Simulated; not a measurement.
# Structure of SrFe₄Sb₁₂

SrFe₄Sb₁₂ in the cubic space group Im3̄, a = 9.300 Å. The picture shows the structure after relaxing cell and atoms with RPBE.

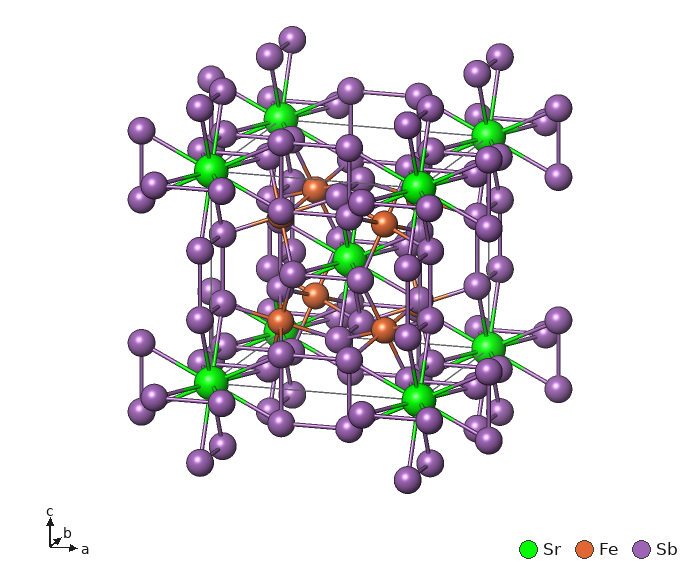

Thin lines mark the conventional cell. Atoms beyond the cell are drawn where they complete the neighbours of those inside.

Around each Sr lie twelve Sb, at the corners of a distorted icosahedron, 3.47 Å away. Each Fe has six Sb neighbours, 2.59 Å away, at the corners of an octahedron. No two SrSb₁₂ icosahedra have an atom in common. The FeSb₆ octahedra share corners with one another. Each Sb is bound to two Fe, two Sb and one Sr. Taken together, the bonds run through the whole crystal in three dimensions.

With 2 formula units in a cell of 804.4 Å³ the density is 7.32 g/cm³.

Run time: 3.8 min on 8 threads of Arm Neoverse V2, shared host (cell relaxation, RPBE, spin-polarised, SrFe4Sb12, 17 atoms, k-mesh 6×6×6, cutoff 420 eV).
